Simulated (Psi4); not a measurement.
# A workflow on C3HN (cyanoacetylene)

Aim: a geometry optimisation (r2SCAN-3c/def2-mTZVPP), then the harmonic vibrations of C3HN (cyanoacetylene). 

The results are computed with Psi4 1.11.

**The experiment to reproduce.**

NIST CCCBDB quotes, for the gas: dipole moment 3.72 D.

The runs below are set against these values where they give the same quantity.

**1. The structure to begin with**

C3HN has 5 atoms, charge 0, and is taken as a singlet. As SMILES, `C#CC#N`. The coordinates come from a PBE0-D4/def2-TZVP relaxation. The run starts from this shape.

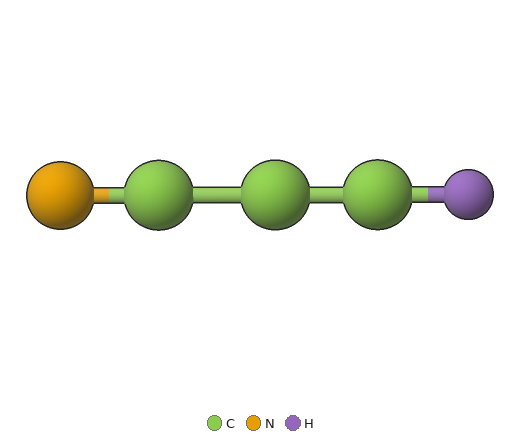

The structure, seen from a chosen angle (carbon green, nitrogen amber, hydrogen purple).

**2. A structure relaxation at r2SCAN-3c/def2-mTZVPP (density fitting) (run 1)**

File c3hn.dat:

```
memory 1.6 GB

molecule m {
  C     -0.26040426     2.36782683     0.28119125
  C     -0.00056692     0.13020213     0.00396842
  C      0.29763186    -2.41998328    -0.31180481
  N      0.55009927    -4.57011366    -0.57750030
  H     -0.49246263     4.35298413     0.52591078
  units bohr
}

set geom_maxiter 60

energy_value, wavefunction = optimize('r2scan-3c', return_wfn=True)
```

Command:

```
$ psi4 c3hn.dat c3hn.out -n 1
```

c3hn.out:

```text
[...]
  Running in c1 symmetry.
[...]
  Nuclear repulsion =   77.250015157316142
[...]
  Multiplicity = 1
[...]
  Nalpha       = 13
  Nbeta        = 13
[...]
    Number of basis functions: 86
[...]
   @DF-RKS iter   1:  -169.27030385278795   -4.77590e-01   8.42544e-03 DIIS/ADIIS
[...]
   @DF-RKS iter   8:  -169.52913219733409   -9.66338e-13   1.75156e-09 DIIS
[...]
    Orbital Energies [Eh]
    ---------------------
    Doubly Occupied:
       1A    -14.191659     2A    -10.108689     3A    -10.103167
       4A    -10.099570     5A     -0.901616     6A     -0.787297
       7A     -0.659700     8A     -0.533708     9A     -0.383045
      10A     -0.383045    11A     -0.358291    12A     -0.295996
      13A     -0.295996
[...]
  @DF-RKS Final Energy:  -169.52913219733409
   => Energetics <=
    Nuclear Repulsion Energy =             77.1280401015775254
    One-Electron Energy =                -379.8916516942127828
    Two-Electron Energy =                 156.5511228404749886
    DFT Exchange-Correlation Energy =     -23.3165311420430577
    Empirical Dispersion Energy =          -0.0001123031307779
    VV10 Nonlocal Energy =                  0.0000000000000000
    Total Energy =                       -169.5291321973340928
[...]
 Multipole Moments:
 ------------------------------------------------------------------------------------
     Multipole            Electronic (a.u.)      Nuclear  (a.u.)        Total (a.u.)
 ------------------------------------------------------------------------------------
 L = 1.  Multiply by 2.5417464519 to convert [e a0] to [Debye]
 Dipole X            :          0.1427628           -0.3195170           -0.1767542
 Dipole Y            :         -1.2247531            2.7367017            1.5119487
 Dipole Z            :         -0.1515397            0.3384848            0.1869451
 Magnitude           :                                                    1.5336816
[...]
  -Total Gradient:
     Atom            X                  Y                   Z
    ------   -----------------  -----------------  -----------------
       1        0.000003010671     0.000186454781     0.000035330063
       2       -0.000054519649     0.000282958595     0.000031262297
       3       -0.000035889076     0.000272114100     0.000027354409
       4       -0.000027854955     0.000299147939     0.000040651628
       5       -0.000041474464     0.000293362370     0.000030247175
[...]
    Final optimized geometry and variables:
    Molecular point group: c1
    Full point group: C1
    Geometry (in Bohr), charge = 0, multiplicity = 1:
    C           -0.411031736547     3.522241916150     0.435878453686
    C           -0.149363091082     1.274358762551     0.157547256971
    C            0.147072438335    -1.261404426223    -0.156155022396
    N            0.400464355225    -3.425776100526    -0.423733602436
    H           -0.642833140779     5.505956938035     0.680995918921
    Psi4 run time: 0:00:21.43
[...]
```

The script printed:

```text
Interior angle of 180.0 for bend B([4, 0, 2]) can't work in good torsion
Interior angle of 179.9 for bend B([0, 2, 3]) can't work in good torsion
Optimizer: Optimization complete!
```

Run time: 23 s. Hardware: 1 thread of Intel Xeon Platinum 8488C (Sapphire Rapids), shared host; peak memory 0.82 GiB.

Steps, from the record of the run:

```tsv
step	energy from the first frame kept (eV)	largest force (eV/Å)
0	0.0000	1.1454
1	-0.0061	0.1590
2	-0.0062	0.0156
```

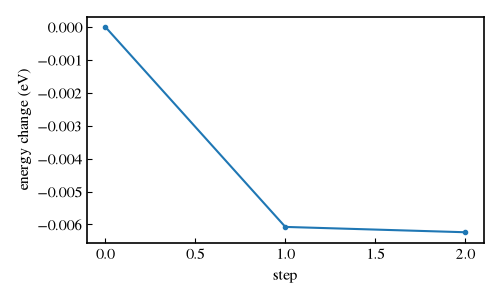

Energy along the run.

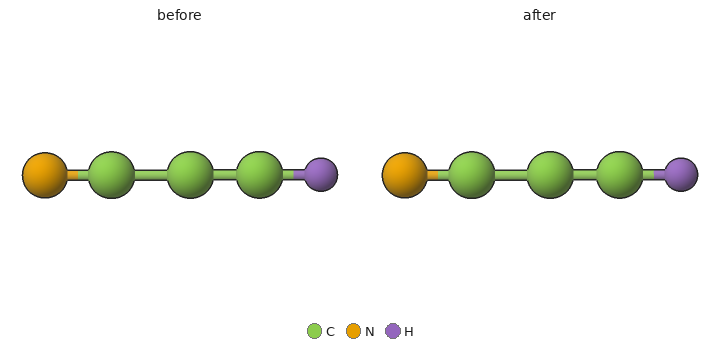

Before and after, at one scale.

After the run. Bond lengths: C1–C2 1.207 Å, C2–C3 1.361 Å, C3–N4 1.162 Å, C1–H5 1.065 Å. Angles: C1–C2–C3 180.0°, C2–C3–N4 180.0°, C2–C1–H5 180.0°.

**3. The harmonic vibrations at r2SCAN-3c/def2-mTZVPP (density fitting) (run 2)**

File calc.inp:

```
memory 1600 mb

molecule system {
  0 1
  C      0.000000     0.000000    -1.287819
  C      0.000000     0.000000    -0.081235
  C      0.000000     0.000000     1.279932
  N      0.000000     0.000000     2.441751
  H      0.000000     0.000000    -2.352628
  units angstrom
}

set reference rks
set t 298.15
set rotational_symmetry_number 1

frequencies("r2scan-3c")
print_variables()
```

Command:

```
$ psi4 calc.inp calc.out -n 1
```

calc.out:

```text
[...]
  Running in c2v symmetry.
[...]
  Nuclear repulsion =   77.128044279330240
[...]
  Multiplicity = 1
[...]
  Nalpha       = 13
  Nbeta        = 13
[...]
    Number of basis functions: 86
[...]
   @DF-RKS iter   1:  -169.27483748840416   -4.87674e-01   1.37923e-02 DIIS/ADIIS
[...]
  Running in cs symmetry.
[...]
   @DF-RKS iter  12:  -169.52913204397666   -7.10543e-13   1.44210e-09 DIIS
[...]
    Orbital Energies [Eh]
    ---------------------
    Doubly Occupied:
       1Ap   -14.191659     2Ap   -10.108689     3Ap   -10.103167
       4Ap   -10.099570     5Ap    -0.901616     6Ap    -0.787297
       7Ap    -0.659700     8Ap    -0.533707     1App   -0.383046
       9Ap    -0.383045    10Ap    -0.358291    11Ap    -0.295996
       2App   -0.295996
[...]
  @DF-RKS Final Energy:  -169.52913204397666
   => Energetics <=
    Nuclear Repulsion Energy =             77.1280342726818446
    One-Electron Energy =                -379.8916406874513996
    Two-Electron Energy =                 156.5511169373941698
    DFT Exchange-Correlation Energy =     -23.3165302638978567
    Empirical Dispersion Energy =          -0.0001123027034010
    VV10 Nonlocal Energy =                  0.0000000000000000
    Total Energy =                       -169.5291320439766594
[...]
 Multipole Moments:
 ------------------------------------------------------------------------------------
     Multipole            Electronic (a.u.)      Nuclear  (a.u.)        Total (a.u.)
 ------------------------------------------------------------------------------------
 L = 1.  Multiply by 2.5417464519 to convert [e a0] to [Debye]
 Dipole X            :          0.0000000            0.0000000            0.0000000
 Dipole Y            :         -0.0012063            0.0023869            0.0011807
 Dipole Z            :          1.2423242           -2.7760042           -1.5336799
 Magnitude           :                                                    1.5336804
[...]
  -Total Gradient:
     Atom            X                  Y                   Z
    ------   -----------------  -----------------  -----------------
       1        0.000000000000    -0.000103900245    -0.000185780735
       2        0.000000000000     0.000003630815    -0.000289604506
       3        0.000000000000     0.000042597411    -0.000274492818
       4        0.000000000000    -0.000011391497    -0.000303651764
       5        0.000000000000     0.000067882986    -0.000299766661
[...]
  ==> Harmonic Vibrational Analysis <==
[...]
  Freq [cm^-1]                 239.0878            239.0880            539.3073
[...]
  IR activ [km/mol]             0.1377              0.1377              3.1578
[...]
  Freq [cm^-1]                 539.3076            673.2925            673.2934
[...]
  IR activ [km/mol]             3.1578             50.7238             50.7238
[...]
  Freq [cm^-1]                 911.0046           2158.9557           2349.1910
[...]
  IR activ [km/mol]             0.0012              0.3055             20.2978
[...]
  Freq [cm^-1]                3471.2742
[...]
  IR activ [km/mol]            96.5002
[...]
  Total E_0, Enthalpy at 0 [K]                                                         -169.50226395 [Eh]
[...]
  Total H, Enthalpy at  298.15 [K]                                                     -169.49726215 [Eh]
[...]
  Total G, Gibbs energy at  298.15 [K]                                                 -169.52557749 [Eh]
[...]
```

The script printed:

```text
Warning: used thermodynamics relations inappropriate for low-frequency modes: ['239.0878' '239.0880' '539.3073' '539.3076']
```

Run time: 2.2 min. Hardware: 1 thread of Intel Xeon Platinum 8488C (Sapphire Rapids), shared host; peak memory 0.82 GiB.

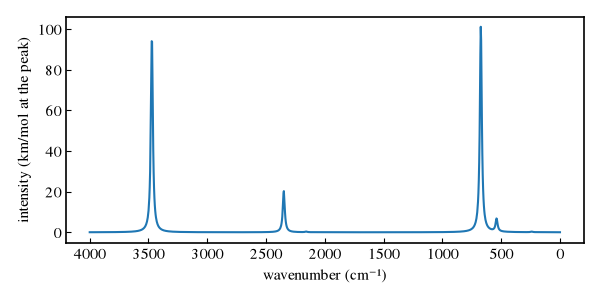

Harmonic infrared spectrum, unscaled, lines broadened by 10 cm⁻¹.

**4. What came out**

| quantity | value |
| --- | --- |
| run 1, r2SCAN-3c/def2-mTZVPP: total energy at the end | -169.52913 Eh |
| run 1, r2SCAN-3c/def2-mTZVPP: dipole moment | 3.90 D |
| run 1, r2SCAN-3c/def2-mTZVPP: HOMO energy | -8.05 eV |
| run 1, r2SCAN-3c/def2-mTZVPP: LUMO energy | -2.49 eV |
| run 1, r2SCAN-3c/def2-mTZVPP: HOMO–LUMO gap | 5.56 eV |
| run 2, r2SCAN-3c/def2-mTZVPP: lowest harmonic wavenumber | 239 cm⁻¹ |
| run 2, r2SCAN-3c/def2-mTZVPP: highest harmonic wavenumber | 3471 cm⁻¹ |
| run 2, r2SCAN-3c/def2-mTZVPP: zero-point energy | 70.5 kJ/mol |
| run 2, r2SCAN-3c/def2-mTZVPP: ideal-gas entropy at 298.15 K (symmetry number 1 as used) | 59.6 cal/(mol K) |

In words: The optimisation (run 1, r2SCAN-3c/def2-mTZVPP) took 3 steps and changed the energy by -0.006 eV. The measured dipole moment is 3.72 D (NIST CCCBDB); the computed value is 0.18 D (5 %) too high. All 10 modes (run 2, r2SCAN-3c/def2-mTZVPP) are real, so the shape is a minimum at this level.
